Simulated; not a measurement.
# Al2O3 (R-3c): V_O, q = −1, part 2 of 2

One charge state (−1) of a vacancy in Al2O3 (R-3c), run in a cell of 80 host atoms with 1 O taken out.

Plane-wave PAW DFT, PBEsol; relaxation and single points of a defect supercell at fixed charge in a uniform background.

So far: Starting point; Relaxing the atoms, PBEsol.

## Step 2: Relaxing the atoms, PBEsol (continued)

Level of this step: plane-wave PAW DFT, PBEsol; relaxation of all atoms of a defect supercell at fixed charge in a uniform background; PAW set soft_1.

Step by step:

```csv
step,energy less that of the first step (eV),largest force component (eV/Å)
1,0.0000,1.6692
2,-1.2734,1.1585
3,-2.2664,0.2117
4,-2.2924,0.1820
5,-2.3228,0.2670
6,-1.7103,2.0427
7,-2.3372,0.1968
8,-2.3143,0.3957
9,-2.3553,0.0833
10,-2.3141,0.3152
11,-2.3579,0.0531
12,-2.3591,0.0204
13,-2.3591,0.0153
```

Relaxation steps 6, 8, 10 were tried and not accepted.

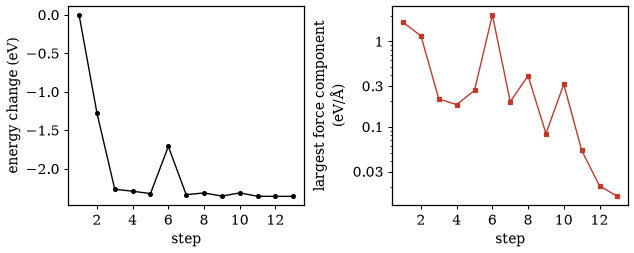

Energy and largest force along the relaxation.

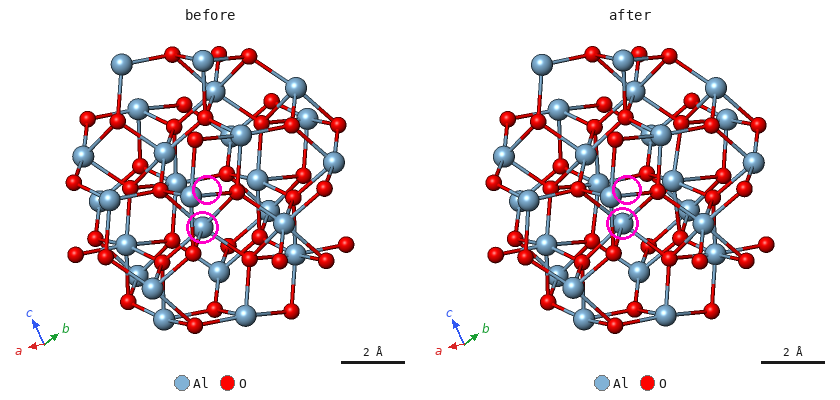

Before and after: the atoms that start within 5 Å of the centre. Al41, which moves most, is ringed if it is among them. A ring with no atom in it marks the empty centre.

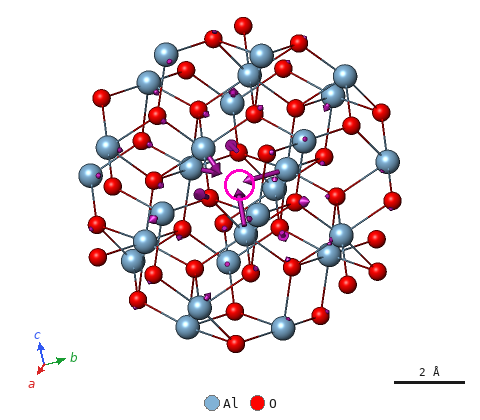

Displacements in the relaxation from the typed sites near the centre, exaggerated, the mean shift taken out; the longest in the cell stands for 0.16 Å. A ring marks the centre wherever it is empty.

The atoms that moved most (Å, from the sites as typed, ahead of the random displacement, the mean shift of all atoms taken out):

```csv
atom,dx,dy,dz,length
Al41,-0.058,-0.141,-0.055,0.162
Al2,0.146,-0.020,0.051,0.156
O57,0.054,-0.017,0.111,0.124
O18,-0.012,-0.054,-0.109,0.122
Al52,-0.065,0.047,-0.005,0.081
Al53,-0.006,0.077,0.009,0.078
O47,-0.008,0.032,-0.048,0.059
O64,-0.023,0.020,0.045,0.054
```

The largest force component ends at 0.0153 eV/Å, within the tolerance of 0.02 eV/Å. The energy fell by 2.36 eV, counted from the randomly displaced start.

The atoms nearest to the centre after the run:

```csv
atom,distance (Å)
Al41,1.674
Al2,1.677
Al52,1.895
Al53,1.902
O16,2.471
O79,2.475
O18,2.702
O57,2.707
O56,2.711
O45,2.711
O64,2.743
O47,2.746
```

## Step 3: Single point

Defect states can disperse in a cell of this size, so the energy is taken again at a 2×2×2 shifted mesh, on the relaxed structure. This run also reports how far each state near the gap is spread, and the spin density at the nuclei.

The sampling is now a 2×2×2 shifted mesh.

Contents of qm1_M1.point/input.yaml:

```yaml
crystal:
  checkpoint: "../qm1_M1.relax.run"
  host: checkpoint
total_charge: -1
basis:
  ecutwfc: 420
  xc_grid: 2
hamiltonian:
  xc: pbesol
  pseudopotentials: { kind: paw, paw: { folder: soft_1 }, xc_functional: pbe }
kpoints:
  mp_grid: { grid: [2, 2, 2], shift: [0.5, 0.5, 0.5] }
magnetization:
  spin_polarized: true
  initial_magnetization: 1
  spin_locking: { lock_magnetization: hard }
scf:
  occupations: { method: fermi_dirac, width: 0.01 }
  max_iter: 60
output:
  forces: true
  eigenvalues: true
  charged_corrections:
    epsilon: [3.29, 3.29, 3.26]
    static_epsilon: [9.66, 9.66, 11.75]
    defect_position: [0.625, 0.277916, 0.472084]
  eigenstates: { localisation: true }
  populations: true
  efg: {}
checkpoint:
  read: "../qm1_M1.relax.run"
  write: "../qm1_M1.point.run"
  compress: false
  write_wavefunctions: false
  write_every: 100000
```

The run is started by

```
$ dft run input.yaml --threads 4 --pin off --max-ram 7536MiB --backend cpu --events-out ev --progress --plain --runs-dir out
```

Numbers of over 12 decimals in the logs are rounded to 6 here.

Log:

```text
[...]
crystal.checkpoint: the structure is that of <dir>, a `relax` run, at its step 13: its result, under pbesol at a charge of -1 e; 79 atoms read, 0 with a starting moment; crystal.structure_sha256 for this input is
[...]
Crystal: 79 atoms, lattice volume = 654.364 Å³
Basis set: ecut = 420 eV, 12761 PW (Γ), exchange–correlation on 144×144×144 points (8 copies of the dense FFT grid, shifted against one another)
Bands: 269, of which v1, the nominal top of the filled ones, is band 190 counted from 1 (189 counted from 0)
Symmetry: 1 space group operations
[...]
k-points: 4 of 8 (time reversal used)
[...]
Starting moments: Σ|m| = 1 μB on 79 of 79 sites; this step starts from the density that it was given
[...]
iter 1 solved again at ethr=5.55e-6 eV; its pass at ethr=3.10e-3 eV (dr2=2.10e-2 eV) is discarded
[...]
SCF iter   8: F=-43250.091546 eV  HF=-43250.091546 eV  |F-HF|=3.83e-9  |Δ(HF+E_count)|=   2.17e-9  Δρ=5.56e-7 (↑5.56e-7 ↓5.13e-7)  dr2=5.26e-9  dr2_m=6.74e-11  M=1.000 μB ∫|m|=1.048 μB  ethr=5.95e-12  ⟨swp⟩=3.0  Hψ=4272  notcnv=0
SCF 1 converged in 8 iterations: F = -43250.091546 eV  dr2 = 5.26e-9
[...]
SCF converged after 8 iterations
Stability checked in part: among states of this total moment the steps that led to this state did not find it unstable. No probe was made; neither looks for a lower state of another moment (fixed_total_moment; see scf.lower_state_search)
Magnetization: 1.0000 μB (190.0000 up, 189.0000 down)
Absolute magnetization: 1.0503 μB (∫|ρ↑−ρ↓|, with the PAW one-centre terms)
[...]
Per-site moments (μB) at R_I (Å): [(0.000532411, 0.752841), (0.044271, 0.773535), (0.000673173, 0.755616), [... 76 left out ...]
Free energy (F): -43250.091546 eV
[...]
Internal energy: -43250.091546 eV  (E = F + TS)
E sigma→0 (E₀):  -43250.091546 eV
Fermi energy:    14.804794 (↑ 14.887361, ↓ 12.797593) eV
[...]
--- Forces (eV/Å), atoms counted from 1 ---
  atom   1  Al     0.01718983    -0.03794493     0.05631806
  atom   2  Al     0.07801983    -0.07552432     0.04978768
  [... 13 atoms left out ...]
  atom  16  O      0.01658009    -0.10606812     0.00897358
  [... 1 atom left out ...]
  atom  18  O     -0.04689020    -0.07850434    -0.22191259
  [... 22 atoms left out ...]
  atom  41  Al     0.02867869    -0.13672443    -0.05086231
  [... 3 atoms left out ...]
  atom  45  O      0.00118022     0.00848069    -0.02929965
  [... 6 atoms left out ...]
  atom  52  Al    -0.13986094     0.07508143     0.13390651
  atom  53  Al     0.00219091     0.18487001    -0.13489098
  [... 2 atoms left out ...]
  atom  56  O     -0.01209064     0.00061719     0.03383618
  atom  57  O      0.09534552     0.00523117     0.23044014
  [... 21 atoms left out ...]
  atom  79  O      0.08920431    -0.06169147    -0.01237392
  max |Σ_I F_I| component: 4.81e-6 eV/Å
--- PAW observables at the nuclei: V_zz in 10²¹ V/m², potentials from the cell's mean, atoms counted from 1 ---
  [... 2 lines on atoms farther from the defect left out ...]
  atom   2  Al V_zz =    -2.669447   η = 0.5014   by run symmetry: allowed
            electrostatic potential = -1232.978807 V   contact ρ = 10086.082890 e/Å³   contact ρ_s (e/Å³): all electrons +3.794485, valence +3.869076
  [... 26 lines on atoms farther from the defect left out ...]
  atom  16  O  V_zz =    -4.066288   η = 0.3272   by run symmetry: allowed
[...]
atom  18  O  V_zz =    -3.012328   η = 0.1529   by run symmetry: allowed
[...]
atom  41  Al V_zz =    -2.670888   η = 0.5167   by run symmetry: allowed
[...]
atom  45  O  V_zz =    -3.578331   η = 0.4002   by run symmetry: allowed
[...]
atom  52  Al V_zz =    -1.409866   η = 0.5263   by run symmetry: allowed
[...]
atom  53  Al V_zz =    -1.478060   η = 0.5076   by run symmetry: allowed
[...]
atom  56  O  V_zz =    -3.556635   η = 0.4014   by run symmetry: allowed
[...]
atom  57  O  V_zz =    -3.000809   η = 0.1349   by run symmetry: allowed
[...]
atom  79  O  V_zz =    -4.087927   η = 0.3354   by run symmetry: allowed
[...]
F Makov-Payne    = n/a  (the rows are of the electrons' constant alone; dft place-levels tells what screens the charge)
[...]
--- Band table (eV; the first three rows and the last of 8) ---
[...]
[... further k-points left out ...]
--- Löwdin populations: 79 sites ---
  site symbol       q [e]    m [muB]
     0     Al      1.7441     0.0009
     1     Al      2.0974     0.1759
  [... 13 atoms left out ...]
    15      O      6.7827     0.0063
  [... 1 atom left out ...]
    17      O      6.8030     0.0588
  [... 22 atoms left out ...]
    40     Al      2.0961     0.1720
  [... 3 atoms left out ...]
    44      O      6.7868     0.0084
  [... 6 atoms left out ...]
    51     Al      1.9590     0.1381
    52     Al      1.9609     0.1449
  [... 2 atoms left out ...]
    55      O      6.7868     0.0087
    56      O      6.8035     0.0601
  [... 21 atoms left out ...]
    78      O      6.7828     0.0070
  spilling = 0.008219 (of n_electrons = 379.000000)
```

The job ended after 54 s (4 threads of Intel Xeon 6975P-C (Granite Rapids), shared host; peak memory 3.8 GiB; 3.4 min of CPU time).

Under PBEsol at a 2×2×2 shifted mesh the largest force component on this structure is 0.23 eV/Å, so it isn't at rest in these settings.

From eigenstates.tsv, first k-point; energies on the run's zero. The participation number counts the atoms that a state is spread over, of 79; bands count from 0.

```csv
spin,band,energy (eV),occupation,participation,largest share on,share
down,183,7.715,1.00,39.6,O25,0.06
down,184,7.741,1.00,36.4,O57,0.06
down,185,7.786,1.00,25.1,O57,0.09
down,186,7.907,1.00,33.5,O57,0.06
down,187,7.938,1.00,39.6,O7,0.05
down,188,10.520,1.00,8.9,Al41,0.20
down,189,14.973,0.00,70.3,Al53,0.03
down,190,15.582,0.00,14.4,Al2,0.14
down,191,15.744,0.00,12.0,Al41,0.14
down,192,15.898,0.00,15.7,Al41,0.14
down,193,16.560,0.00,72.8,Al52,0.03
up,184,7.727,1.00,37.9,O7,0.07
up,185,7.760,1.00,25.5,O7,0.09
up,186,7.893,1.00,35.6,O57,0.05
up,187,7.927,1.00,41.1,O7,0.05
up,188,10.134,1.00,9.5,Al41,0.19
up,189,14.570,1.00,13.6,Al2,0.14
up,190,15.138,0.00,63.0,Al2,0.05
up,191,15.591,0.00,11.5,Al41,0.15
up,192,15.745,0.00,15.3,Al41,0.14
up,193,16.498,0.00,75.7,Al52,0.02
up,194,17.273,0.00,76.6,O47,0.02
```

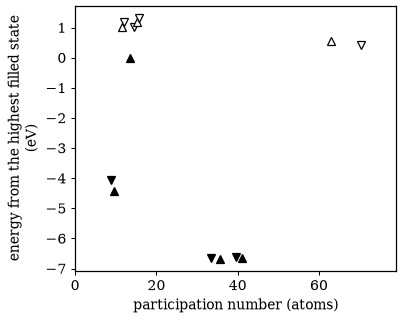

States next to the filling edge at the first k-point: energy against spread. Filled marks are occupied, open marks empty; triangles up and down are the spins.

Under PBEsol at the first k-point of a 2×2×2 shifted mesh, the highest filled state is spin up, spread over 14 of 79 atoms, and the lowest empty one, 0.40 eV above it, is spin down, spread over 70 of 79 atoms.

Löwdin populations of the atoms near the centre, and their excess over far atoms of the same element, which can also hold differences between inequivalent host sites (the log counts sites from 0):

```csv
atom,distance from the centre (Å),electrons,excess
Al41,1.67,2.096,0.353
Al2,1.68,2.097,0.355
Al52,1.89,1.959,0.216
Al53,1.90,1.961,0.218
O16,2.47,6.783,-0.003
O79,2.48,6.783,-0.003
O18,2.70,6.803,0.017
O57,2.71,6.803,0.018
```

The largest moments in the atoms' spheres: O57 0.05, O18 0.05, Al2 0.04, Al41 0.04, Al53 0.03, Al52 0.03 μB.

Isotropic hyperfine couplings from the contact spin densities (Fermi contact term with core polarisation, no dipolar part), the largest:

```csv
atom,isotope,distance from the centre (Å),contact spin density (e/Å³),A (MHz)
Al2,27Al,1.68,3.79,655.4
Al41,27Al,1.67,3.67,634.8
Al53,27Al,1.90,2.06,356.0
Al52,27Al,1.89,1.94,334.8
O57,17O,2.71,1.70,-153.0
O18,17O,2.70,1.68,-150.5
Al13,27Al,4.31,0.370,63.9
Al14,27Al,4.31,0.366,63.1
O47,17O,2.75,0.496,-44.6
O64,17O,2.74,0.473,-42.5
```

From the caveats of place-levels on the PBEsol run of this state at a 2×2×2 shifted mesh, each cut to its opening words:

- charge −1 (1 μB): a band-filling correction moves a carrier to the host's band edge, which changes its energy by -0.242 eV
- charge −1 (1 μB): its displacements don't fall off away from the defect: farther atoms stand 0.013 Å off the host's places

## Step 4: Summary of results

| Item | Value |
| --- | --- |
| charge | −1 |
| total moment | 1.00 μB, locked in the input |
| energy gained in the first finished relaxation of this state as set up | 2.36 eV, from the randomly displaced start |
| largest displacement from the ideal sites | 0.16 Å |
| atoms nearest to the centre | Al 1.67, Al 1.68, Al 1.89, Al 1.90, O 2.47, O 2.48 Å |
| highest filled state at the first k-point | spin up, spread over 14 of 79 atoms |
| lowest empty state at the first k-point | 0.40 eV above it, spin down, spread over 70 of 79 atoms |

**Reading.** At charge −1 the cell relaxes by 2.36 eV from its start (a figure that depends in part on that start) in its first finished relaxation; after the last one (PBEsol) atoms stand up to 0.16 Å from the ideal sites; at the first k-point the highest filled state is spread over 14 of 79 atoms and the lowest empty one lies 0.40 eV above it. place-levels (PBEsol) holds charge −1 at 1 μB, and puts (0/−1) at 6.86 eV (with band filling) above the valence top, with a gap of 6.60 eV. The energy fell by 2.359 eV from the randomly displaced start; against the sites as typed, Al41 ends farthest off, by 0.16 Å, once the mean shift is taken out. Against a neutral run at the same places, place-levels reads the difference in charge as narrow (1.31 Å where it is widest against the cell, wide from 1.34 Å); the carrier so read can be that of either run. Under PBEsol at a 2×2×2 shifted mesh, the place-levels run that reads this state adds a band-filling term of -0.24 eV, which it does where it finds carriers beyond a band edge of the host. What this leaves open: PBEsol makes the gap too small and tends to spread out bound carriers; force components of up to 0.23 eV/Å remain in a run at the final settings.

[Logs are printed without paths, hosts, clocks, repeated set-up lines and the standing remarks that a program may print on its own settings, such as how far it seeks lower states.]

[Hosts, paths, dates, database ids (printed as entryN), source tags and the programs' standing remarks are cut or masked in the printed files.]

[A defect's name tells the site on which it was built; relaxed atoms can leave that site.]

[For some hosts the program warned that the k-mesh of the response run may be too coarse for force constants and the static dielectric constant; such warnings are not shown here.]
